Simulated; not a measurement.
# LaOsN3 (P2_1/m): the equilibrium volume, part 2 of 2

Aim: the volume at which the pressure of LaOsN3 (P2_1/m) vanishes.

DFT PBEsol, scalar-relativistic, plane waves, PAW. Earlier steps stand in the parts before.

## 4. Full relaxation

input.yaml

```yaml
crystal:
  lattice:
    - [3.8007709367, 0.0, -0.0123811798]
    - [0.0, 4.673797263, 0.0]
    - [-0.9327083214, 0.0, 7.2497119176]
  atoms:
    - { symbol: La, position: [0.0847027082, 0.25, 0.293471034] }
    - { symbol: La, position: [0.9152972918, 0.75, 0.706528966] }
    - { symbol: "N", position: [0.4551687599, 0.25, 0.6338339389] }
    - { symbol: "N", position: [0.5448312401, 0.75, 0.3661660611] }
    - { symbol: "N", position: [0.0169781395, 0.75, 0.0905836988] }
    - { symbol: "N", position: [0.7005550411, 0.25, 0.5372156958] }
    - { symbol: "N", position: [0.2994449589, 0.75, 0.4627843042] }
    - { symbol: "N", position: [0.9830218605, 0.25, 0.9094163012] }
    - { symbol: Os, position: [0.5189294347, 0.75, 0.0914784937] }
    - { symbol: Os, position: [0.4810705653, 0.25, 0.9085215063] }
basis:
  ecutwfc: 420
kpoints:
  mp_grid: { grid: [8, 8, 4] }
hamiltonian:
  xc: pbesol
scf:
  occupations: { method: gaussian, width: 0.05 }
output:
  forces: true
  stress: true
  eigenvalues: true
relax:
  adjacent_minimum: "off"
  f_tol: 0.005
  max_steps: 80
  cell: { stress_tol: 0.05 }
```

Launch:

```console
dft run input.yaml --threads 8 --pin off --max-ram 14336MiB --backend cpu --events-out ev --progress --plain --runs-dir out
```

The log of the run, shortened:

```text
Warning: RAYON_NUM_THREADS=8 ignored (pool sized by the plan → 8); use --threads N
[...]
Pseudopotentials: kind: paw
Pseudopotential: La, paw, valence charge 11, recommended cutoff 420 eV (normal), La.paw
Pseudopotential: N, paw, valence charge 5, recommended cutoff 420 eV (normal), N.paw
Pseudopotential: Os, paw, valence charge 16, recommended cutoff 420 eV (normal), Os.paw
Functional definition: PBEsol
[...]
Crystal: 10 atoms, lattice volume = 128.730 Å³
Basis set: ecut = 420 eV, 2521 PW (Γ), exchange–correlation on 54×64×100 points (8 copies of the dense FFT grid, shifted against one another)
Bands: 52, of which v1, the nominal top of the filled ones, is band 42 counted from 1 (41 counted from 0)
Symmetry: 4 space group operations
Space group: P21/m (ITA 11), of the structure as read, at distance tolerance 5.0e-5 Å
k-points: 90 of 256
[...]
  cell:  # Å, volume = 128.6678 Å³
    - [3.796232442471048, 0.0, -0.00829699713688232]
    - [0.0, 4.6631291342545955, 0.0]
    - [-0.9237367784295708, 0.0, 7.270432133530765]
  atoms:
    - { symbol: La, position: [0.08215866768733257, 0.25000000000000006, 0.29139170560911287] }
    - { symbol: La, position: [0.9178413323126675, 0.75, 0.7086082943908876] }
    - { symbol: N, position: [0.45822648639988806, 0.25000000000000006, 0.633570206127883] }
    - { symbol: N, position: [0.5417735136001119, 0.75, 0.3664297938721171] }
    - { symbol: N, position: [0.016139066610065214, 0.75, 0.09161829535791018] }
    - { symbol: N, position: [0.7033979385441057, 0.25000000000000006, 0.5370095125622477] }
    - { symbol: N, position: [0.2966020614558944, 0.75, 0.46299048743775245] }
    - { symbol: N, position: [0.9838609333899349, 0.25000000000000006, 0.90838170464209] }
    - { symbol: Os, position: [0.5171443583838871, 0.75, 0.09263419327847482] }
    - { symbol: Os, position: [0.482855641616113, 0.25000000000000006, 0.9073658067215252] }
```

Wall time 73 s (8 threads of Arm Neoverse V1, shared host); peak memory 0.99 GiB.

The steps of the relaxation:

| step | energy from step 1 (meV/atom) | largest force component (eV/Å) | pressure (GPa) | volume (Å³/atom) |
| --- | --- | --- | --- | --- |
| 1 | 0.0 | 0.106 | -0.33 | 12.873 |
| 2 | 0.0 | 0.173 | 0.45 | 12.825 |
| 3 | -0.4 | 0.059 | -0.15 | 12.868 |
| 4 | -0.4 | 0.042 | 0.06 | 12.856 |
| 5 | -0.4 | 0.025 | 0.02 | 12.862 |
| 6 | -0.4 | 0.014 | 0.01 | 12.864 |
| 7 | -0.4 | 0.006 | 0.00 | 12.866 |
| 8 | -0.4 | 0.001 | 0.00 | 12.866 |
| 9 | -0.4 | 0.001 | 0.00 | 12.866 |
| 10 | -0.4 | 0.003 | 0.00 | 12.867 |
| 11 | -0.4 | 0.003 | 0.00 | 12.867 |

Step 1 is the start. Step 2 was tried and not accepted. Step 9 repeats a cell on a basis chosen anew, so the energy can jump there without a move. Step 11 repeats the geometry before it on a plane-wave basis chosen anew for the final cell, which leaves the energy as it was.

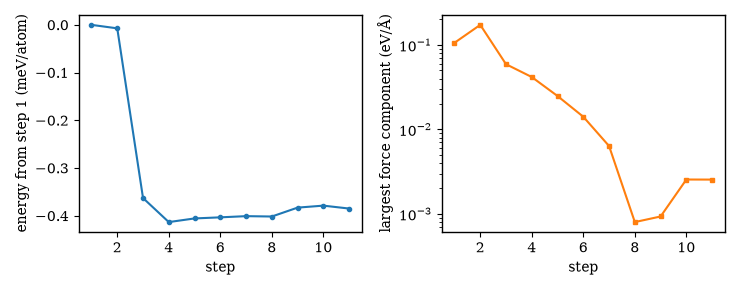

Energy and largest force along the relaxation.

Result: volume 12.867 Å³/atom, pressure 0.00 GPa, no gap.

## 5. The way to zero pressure

| step | level | mesh | relaxed | volume (Å³/atom) | pressure (GPa) |
| --- | --- | --- | --- | --- | --- |
| 2 | PBEsol | 6×4×4 | nothing | 13.580 | -9.00 |
| 3 | PBEsol | 6×4×4 | all | 12.873 | -0.20 |
| 4 | PBEsol | 8×8×4 | all | 12.867 | 0.00 |

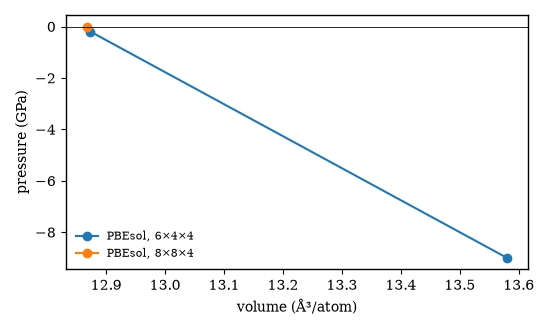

Pressure against volume, run by run.

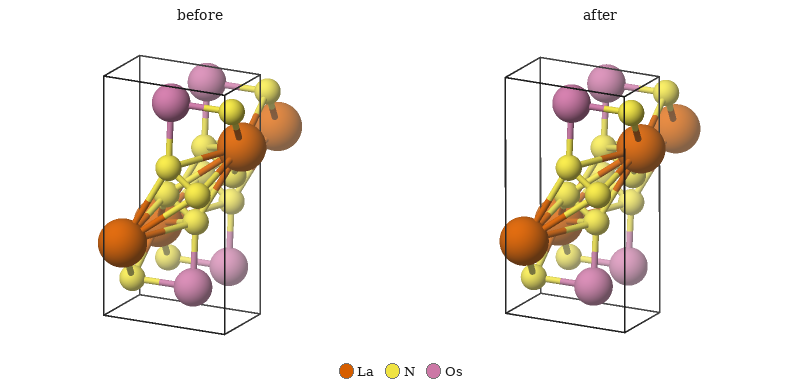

The structure before (left) and after (right), at one scale.

The cell before and after:

| cell as typed | before | after | change |
| --- | --- | --- | --- |
| a (Å) | 3.850 | 3.796 | -1.4 % |
| b (Å) | 4.783 | 4.663 | -2.5 % |
| c (Å) | 7.433 | 7.329 | -1.4 % |
| β (°) | 97.12 | 97.37 | +0.25° |
| volume (Å³/atom) | 13.580 | 12.867 | -5.3 % |
| shortest distance (Å) | 1.244 | 1.239 | -0.4 % |
| space group | P2_1/m | P2_1/m | same |

## 6. Outcome

What follows sums up all 2 parts. Changes of volume or cell count from the first structure of part 1.

```
         quantity                                                                      value
           volume                                                             12.867 Å³/atom
         pressure                                                                   0.00 GPa
conventional cell  a = 3.796 Å, b = 4.663 Å, c = 7.329 Å, α = 90.00°, β = 97.37°, γ = 90.00°
  gap on the mesh                                                               none (metal)
```

**Reading.** From the first run shown, the volume went from 13.58 to 12.87 Å³/atom (-5.3 %) in 3 runs, where the pressure is zero within 0.01 GPa. Spin–orbit coupling is left out, though the cell holds Os; in elements this heavy it can shift levels and gaps by tenths of an eV.
